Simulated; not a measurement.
# Relaxation around C on the Si site in SiC

C on the Si site in SiC, a crystal with space group P6₃mc: charge state −2, in a supercell of 108 atoms. The atoms were relaxed with PBE.

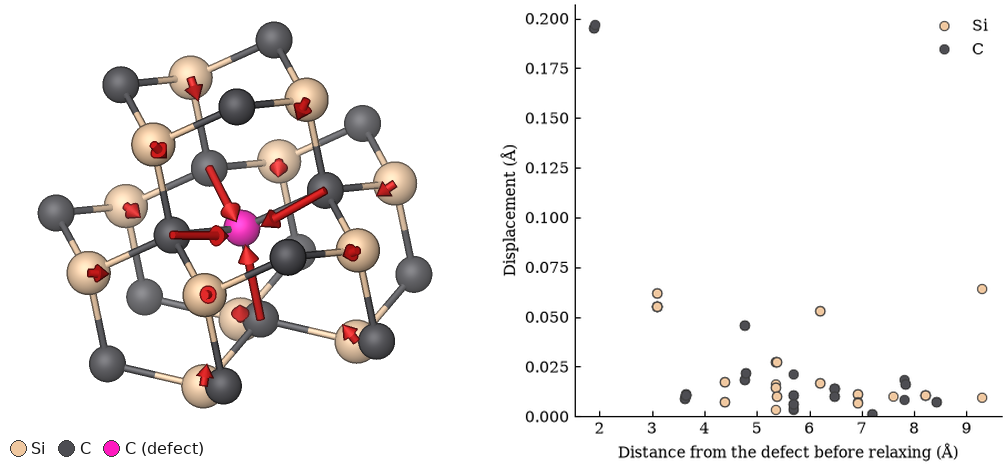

Left: the surroundings of the defect before relaxing, with arrows 8 times as long as the displacements. Right: how far each other atom moves.

The nearest neighbours of the C atom are four C. Their distance from it shrinks from 1.90 to 1.70 Å on average. The largest displacement of another atom is 0.20 Å; beyond 4.6 Å, half the shortest distance between a defect and its periodic image, no atom moves by more than 0.07 Å.

Measured cost: 73 s on 4 threads of Arm Neoverse V1, shared host (relaxation of atoms, PBE, Si53C55, 108 atoms, charge -2, k-mesh 1×1×1, cutoff 420 eV).
